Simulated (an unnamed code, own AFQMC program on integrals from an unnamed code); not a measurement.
# BSiC (doublet): AFQMC on the coupled-cluster ladder at angle B1–C2–Si3 = 71.2°, cc-pVDZ

Aim: compute BSiC (doublet) with auxiliary-field quantum Monte Carlo on the same integrals as coupled cluster, and set the energies side by side.

The runs use the unnamed code, Gaussian basis, and an in-house AFQMC program on its integrals; all values are calculated; cc-pVDZ, frozen cores.

To be run: PBE (unrestricted); r2SCAN (unrestricted); PBE0 (unrestricted); B3LYP (unrestricted); wB97M-V (unrestricted); B2PLYP (unrestricted); CCSD(T) on UHF; CCSDT(Q) on UHF; Phaseless AFQMC, single-determinant trial on UHF; CCSD(T) on ROHF; CCSDT(Q) on ROHF; Phaseless AFQMC, single-determinant trial on ROHF; Free-projection AFQMC, CISD trial on ROHF.

5 further runs of the same task are left out: 5 that didn't finish. Runs told in other sessions of the task aren't counted.

**1. What is computed**

The geometry derives from a PBE0/def2-TZVP stationary point (not a proven minimum). One angle is set to the value named; bond lengths are kept.

3 atoms, charge 0, spin multiplicity 2.

Atoms are counted from 1 here; the program's logs count them from 0.

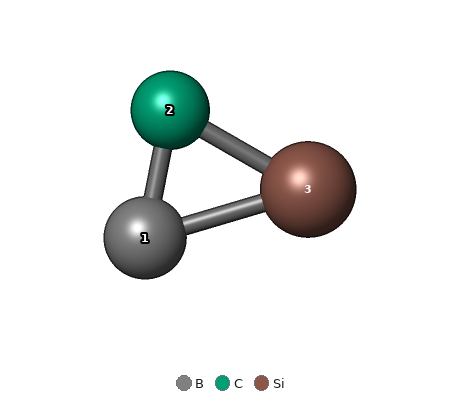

The geometry (boron grey, carbon teal, silicon brown); atoms are numbered from 1 in the order of the file.

**2. PBE (unrestricted)**

in.yaml reads:

```yaml
crystal:
  periodic: [false, false, false]
  atoms:
    - {symbol: B, position_ang: [0.125370, 0.000000, -1.166532]}
    - {symbol: C, position_ang: [-0.988578, 0.000000, -0.369024]}
    - {symbol: Si, position_ang: [0.374504, 0.000000, 0.606847]}
basis:
  gaussian: {orbitals: cc-pVDZ}
magnetization: {spin_polarized: true, initial_magnetization: 1}
hamiltonian: {xc: {name: PBE}}
output: {orbitals: {seedname: orbitals}}
```

The run is started by

```
dft run in.yaml --threads 1 --pin off --events-out ev --progress --plain --max-ram 1382MiB
```

The program printed:

```text
Functional definition: PBE
  name "PBE"
  cite "Perdew, Burke & Ernzerhof, Phys. Rev. Lett. 77, 3865 (1996) doi:10.1103/PhysRevLett.77.3865"
  parent pbe
  parameter kappa = 0.804
  parameter beta = 0.06672455060314922
  exchange = pbe_x(kappa = kappa, mu = beta*pi^2/3)
  correlation = pbe_c(beta = beta)
572 factors; their error is unknown
mean field evaluation 1: about -9565.0419 eV, gradient 4.7e1 eV
mean field evaluation 2: about -9483.5984 eV, gradient 9.3e1 eV
mean field evaluation 4: about -9575.7348 eV, gradient 1.7e1 eV
mean field evaluation 8: about -9578.4313 eV, gradient 2.8e-1 eV
mean field evaluation 16: about -9578.4110 eV, gradient 2.2e-3 eV
mean field evaluation 32: about -9576.2993 eV, gradient 5.9e0 eV
mean field -9578.41096523 eV, -352.0001104920 hartree, gradient 3.4e-6 eV, S^2 0.767289; 3 other end points of the search recorded, 0 dependent functions left out
reference -9578.41099093 eV, -352.0001114364 hartree; 13, 12 occupied and 33, 34 virtual orbitals, 572 factors
Total energy: -9578.41099093 eV, -352.0001114364 hartree
```

Run time: 1.5 s. Hardware: 1 thread of Intel Xeon 6975P-C (Granite Rapids), shared host.

From the report: ⟨S²⟩ of the determinant 0.767 (pure doublet: 0.75).

**3. r2SCAN (unrestricted)**

in.yaml, as its differences from that of step 2:

```diff
@@ -9,3 +9,2 @@
 magnetization: {spin_polarized: true, initial_magnetization: 1}
-hamiltonian: {xc: {name: PBE}}
-output: {orbitals: {seedname: orbitals}}
+hamiltonian: {xc: {name: r2SCAN}}
```

Launched as before.

The program printed:

```text
Functional definition: r2SCAN
  name "r2SCAN"
  cite "Furness, Kaplan, Ning, Perdew & Sun, J. Phys. Chem. Lett. 11, 8208 (2020) doi:10.1021/acs.jpclett.0c02405"
  cite "Furness, Kaplan, Ning, Perdew & Sun, J. Phys. Chem. Lett. 11, 9248 (2020) doi:10.1021/acs.jpclett.0c03077"
  parent r2scan
  parameter k0 = 0.174
  parameter k1 = 0.065
  parameter a1 = 4.9479
  exchange = r2scan_x(k0 = k0, k1 = k1, a1 = a1)
  correlation = r2scan_c
572 factors; their error is unknown
mean field evaluation 1: about -9571.8828 eV, gradient 4.2e1 eV
mean field evaluation 2: about -9507.6392 eV, gradient 8.6e1 eV
mean field evaluation 4: about -9582.1104 eV, gradient 1.1e1 eV
mean field evaluation 8: about -9583.0226 eV, gradient 2.3e-1 eV
mean field evaluation 16: about -9583.0038 eV, gradient 7.4e-3 eV
mean field -9583.00377417 eV, -352.1688931074 hartree, gradient 2.2e-5 eV, S^2 0.796190; 2 other end points of the search recorded, 0 dependent functions left out
reference -9583.00378263 eV, -352.1688934186 hartree; 13, 12 occupied and 33, 34 virtual orbitals, 572 factors
Total energy: -9583.00378263 eV, -352.1688934186 hartree
```

Wall time 2 s (1 thread of Intel Xeon 6975P-C (Granite Rapids), shared host).

From the report: ⟨S²⟩ of the determinant 0.796 (pure doublet: 0.75).

**4. PBE0 (unrestricted)**

in.yaml, as its differences from that of step 3:

```diff
@@ -9,2 +9,3 @@
 magnetization: {spin_polarized: true, initial_magnetization: 1}
-hamiltonian: {xc: {name: r2SCAN}}
+hamiltonian: {xc: {name: PBE0}}
+output: {orbitals: {seedname: orbitals}}
```

Same command.

The program printed, shortened:

```text
Functional definition: PBE0
  name "PBE0"
  cite "Adamo & Barone, J. Chem. Phys. 110, 6158 (1999) doi:10.1063/1.478522"
  cite "Perdew, Burke & Ernzerhof, Phys. Rev. Lett. 77, 3865 (1996) doi:10.1103/PhysRevLett.77.3865"
  parent pbe
[...]
451 factors; integrals over basis functions are off by at most 6.6e-4 eV
[...]
mean field -9579.13901570 eV, -352.0268658532 hartree, gradient 3.8e-5 eV, S^2 0.786113; 2 other end points of the search recorded, 0 dependent functions left out
reference -9579.13903515 eV, -352.0268665681 hartree; 13, 12 occupied and 33, 34 virtual orbitals, 451 factors
Total energy: -9579.13903515 eV, -352.0268665681 hartree
```

Run time: 1 s. Hardware: 1 thread of Intel Xeon 6975P-C (Granite Rapids), shared host.

From the report: ⟨S²⟩ of the determinant 0.786 (pure doublet: 0.75).

**5. B3LYP (unrestricted)**

in.yaml, as its differences from that of step 4:

```diff
@@ -9,3 +9,2 @@
 magnetization: {spin_polarized: true, initial_magnetization: 1}
-hamiltonian: {xc: {name: PBE0}}
-output: {orbitals: {seedname: orbitals}}
+hamiltonian: {xc: {name: B3LYP}}
```

Launched as before.

The program printed, shortened:

```text
Functional definition: B3LYP
  name "B3LYP"
  cite "Stephens, Devlin, Chabalowski & Frisch, J. Phys. Chem. 98, 11623 (1994) doi:10.1021/j100096a001"
  cite "Becke, Phys. Rev. A 38, 3098 (1988) doi:10.1103/PhysRevA.38.3098"
  cite "Lee, Yang & Parr, Phys. Rev. B 37, 785 (1988) doi:10.1103/PhysRevB.37.785"
  cite "Vosko, Wilk & Nusair, Can. J. Phys. 58, 1200 (1980) doi:10.1139/p80-159"
[...]
451 factors; integrals over basis functions are off by at most 6.6e-4 eV
[...]
mean field -9585.23760361 eV, -352.2509848253 hartree, gradient 4.4e-5 eV, S^2 0.772263; 2 other end points of the search recorded, 0 dependent functions left out
reference -9585.23778396 eV, -352.2509914530 hartree; 13, 12 occupied and 33, 34 virtual orbitals, 451 factors
Total energy: -9585.23778396 eV, -352.2509914530 hartree
```

Run time: 0.84 s. Hardware: 1 thread of Intel Xeon 6975P-C (Granite Rapids), shared host.

From the report: ⟨S²⟩ of the determinant 0.772 (pure doublet: 0.75).

**6. wB97M-V (unrestricted)**

in.yaml, as its differences from that of step 5:

```diff
@@ -9,2 +9,3 @@
 magnetization: {spin_polarized: true, initial_magnetization: 1}
-hamiltonian: {xc: {name: B3LYP}}
+hamiltonian: {xc: {name: wB97M-V}}
+output: {orbitals: {seedname: orbitals}}
```

Launched as before.

The program printed, shortened:

```text
Functional definition: wB97M-V
  name "wB97M-V"
  cite "Mardirossian & Head-Gordon, J. Chem. Phys. 144, 214110 (2016) doi:10.1063/1.4952647"
  cite "Becke, J. Chem. Phys. 107, 8554 (1997) doi:10.1063/1.475007"
  cite "Vydrov & Van Voorhis, J. Chem. Phys. 133, 244103 (2010) doi:10.1063/1.3521275"
  # Of w^i u^j: cxij and so on, Table III.
[...]
  gx(w, u) = 1 - cx + cx01*u + cx10*w
  gss(w, u) = css00 + css04*u^4 + css10*w + css20*w^2 + css43*w^4*u^3
  gos(w, u) = cos00 + cos10*w + (cos20 + cos21*u)*w^2 + (cos60 + cos61*u)*w^6
[...]
      + integral(e_c_pw_mod_opposite_spin*gos(b97_w_opposite, b97_u_opposite)) + vv10(b, c)
451 factors; integrals over basis functions are off by at most 6.6e-4 eV
148 factors; integrals over basis functions are off by at most 3.2e-6 eV
[...]
mean field -9583.75684238 eV, -352.1965678538 hartree, gradient 4.4e-5 eV, S^2 0.769284; 0 other end points of the search recorded, 0 dependent functions left out
reference -9583.75687196 eV, -352.1965689409 hartree; 13, 12 occupied and 33, 34 virtual orbitals, 451 factors
Total energy: -9583.75687196 eV, -352.1965689409 hartree
```

Wall time 3.2 s (1 thread of Intel Xeon 6975P-C (Granite Rapids), shared host).

From the report: ⟨S²⟩ of the determinant 0.769 (pure doublet: 0.75).

**7. B2PLYP (unrestricted)**

in.yaml, as its differences from that of step 6:

```diff
@@ -9,3 +9,3 @@
 magnetization: {spin_polarized: true, initial_magnetization: 1}
-hamiltonian: {xc: {name: wB97M-V}}
-output: {orbitals: {seedname: orbitals}}
+hamiltonian: {xc: {name: B2PLYP}}
+correlation: {electrons: outside_noble_gas}
```

Launched as before.

The program printed, shortened:

```text
Functional definition: B2PLYP
  name "B2PLYP"
  cite "Grimme, J. Chem. Phys. 124, 034108 (2006) doi:10.1063/1.2148954"
  cite "Becke, Phys. Rev. A 38, 3098 (1988) doi:10.1103/PhysRevA.38.3098"
  cite "Lee, Yang & Parr, Phys. Rev. B 37, 785 (1988) doi:10.1103/PhysRevB.37.785"
[...]
451 factors; integrals over basis functions are off by at most 6.6e-4 eV
[...]
mean field -9576.90903686 eV, -351.9449156424 hartree, gradient 5.1e-6 eV, S^2 0.805124; 2 other end points of the search recorded, 0 dependent functions left out
7 core orbitals not correlated: weight in the atoms' cores, before any rotation towards them, 1.000 or more for the frozen orbitals, at most 0.000 for the correlated occupied ones
reference -9576.90915217 eV, -351.9449198799 hartree; 6, 5 occupied and 33, 34 virtual orbitals, 451 factors
second order -9.68530038 eV of doubles, -0.00000000 eV of singles
Total energy: -9579.52418327 eV, -352.0410205004 hartree
```

It took 1.9 s on 1 thread of Intel Xeon 6975P-C (Granite Rapids), shared host.

From the report: ⟨S²⟩ of the determinant 0.805 (pure doublet: 0.75).

**8. CCSD(T) on UHF**

in.yaml, as its differences from that of step 7:

```diff
@@ -9,3 +9,2 @@
 magnetization: {spin_polarized: true, initial_magnetization: 1}
-hamiltonian: {xc: {name: B2PLYP}}
-correlation: {electrons: outside_noble_gas}
+correlation: {method: ccsd_t, electrons: outside_noble_gas, hamiltonian_folder: ham}
```

Launched as before.

The program printed, shortened:

```text
Functional definition: HF
  name "HF"
  cite "Fock, Z. Phys. 61, 126 (1930) doi:10.1007/BF01340294"
  parent pbe
[...]
451 factors; integrals over basis functions are off by at most 6.6e-4 eV
[...]
mean field -9558.67863145 eV, -351.2749606006 hartree, gradient 3.6e-6 eV, S^2 1.226444; 16 other end points of the search recorded, 0 dependent functions left out
determinant -9558.67863145 eV, -351.2749606006 hartree, with singles and doubles -9566.39357571 eV, -351.5584795730 hartree
determinant -9558.65829333 eV, -351.2742131887 hartree, with singles and doubles -9566.42010441 eV, -351.5594544847 hartree
determinant -9556.99397660 eV, -351.2130506769 hartree, with singles and doubles -9564.29884931 eV, -351.4814997975 hartree
determinant -9556.92457921 eV, -351.2105003699 hartree, with singles and doubles -9564.30511678 eV, -351.4817301227 hartree
[...]
determinant -9556.29607707 eV, -351.1874033422 hartree, with singles and doubles -9563.67235131 eV, -351.4584764209 hartree
determinant -9555.66334435 eV, -351.1641508437 hartree, with singles and doubles -9562.40031768 eV, -351.4117300472 hartree
determinant -9558.67863145 eV, -351.2749606006 hartree, with singles and doubles -9566.41043804 eV, -351.5590992522 hartree
determinant -9558.65829333 eV, -351.2742131887 hartree, with singles and doubles -9566.44140099 eV, -351.5602371195 hartree
7 core orbitals not correlated: weight in the atoms' cores, before any rotation towards them, 1.000 or more for the frozen orbitals, at most 0.000 for the correlated occupied ones
reference -9558.65829333 eV, -351.2742131887 hartree; 6, 5 occupied and 33, 34 virtual orbitals, 451 factors
second order -6.80538548 eV of doubles, -0.00000000 eV of singles
cycle   1  -7.78310224 eV  change    5.4e-6 eV  update   4.5e-6
perturbative correction -0.50458470 eV, -0.0185431458 hartree
Total energy: -9566.94598028 eV, -351.5787800664 hartree
```

Wall time 7 s (1 thread of Intel Xeon 6975P-C (Granite Rapids), shared host).

From the report: ⟨S²⟩ of the determinant 0.994 (pure doublet: 0.75); correlation -8.2877 eV; T1 0.079; largest double amplitude 0.09.

This run also writes the integrals to the folder ham.

**9. CCSDT(Q) on UHF**

in.yaml, as its differences from that of step 8:

```diff
@@ -9,2 +9,2 @@
 magnetization: {spin_polarized: true, initial_magnetization: 1}
-correlation: {method: ccsd_t, electrons: outside_noble_gas, hamiltonian_folder: ham}
+correlation: {method: ccsdt_q, electrons: outside_noble_gas}
```

The command is unchanged.

The program printed, shortened:

```text
Functional definition: HF
  name "HF"
  cite "Fock, Z. Phys. 61, 126 (1930) doi:10.1007/BF01340294"
  parent pbe
[...]
877 factors; integrals over basis functions are off by at most 1.4e-7 eV
[...]
mean field -9558.67869884 eV, -351.2749630773 hartree, gradient 3.3e-6 eV, S^2 1.226443; 16 other end points of the search recorded, 0 dependent functions left out
determinant -9558.67869884 eV, -351.2749630773 hartree, with singles and doubles -9566.39364846 eV, -351.5584822463 hartree
determinant -9558.65836012 eV, -351.2742156429 hartree, with singles and doubles -9566.42017756 eV, -351.5594571729 hartree
determinant -9556.99404281 eV, -351.2130531101 hartree, with singles and doubles -9564.29918846 eV, -351.4815122610 hartree
determinant -9556.92464837 eV, -351.2105029113 hartree, with singles and doubles -9564.30520005 eV, -351.4817331828 hartree
[...]
determinant -9555.66341035 eV, -351.1641532690 hartree, with singles and doubles -9562.40039311 eV, -351.4117328191 hartree
determinant -9558.67869884 eV, -351.2749630773 hartree, with singles and doubles -9566.41051055 eV, -351.5591019169 hartree
determinant -9558.65836012 eV, -351.2742156429 hartree, with singles and doubles -9566.44147318 eV, -351.5602397723 hartree
7 core orbitals not correlated: weight in the atoms' cores, before any rotation towards them, 1.000 or more for the frozen orbitals, at most 0.000 for the correlated occupied ones
reference -9558.65836012 eV, -351.2742156429 hartree; 6, 5 occupied and 33, 34 virtual orbitals, 877 factors
second order -6.80540432 eV of doubles, -0.00000000 eV of singles
cycle   1  -7.05959911 eV  change   -2.5e-1 eV  update   1.3e-1
[...]
cycle  27  -8.33798599 eV  change    9.2e-7 eV  update   3.4e-7
perturbative correction -0.06425943 eV, -0.0023614904 hartree
Total energy: -9567.06060554 eV, -351.5829924669 hartree
```

Wall time 32 s (1 thread of Intel Xeon 6975P-C (Granite Rapids), shared host); peak memory 0.41 GiB.

From the report: ⟨S²⟩ of the determinant 0.994 (pure doublet: 0.75); correlation -8.4022 eV; T1 0.088; largest double amplitude 0.12.

(Part 1 of 2 ends here.)
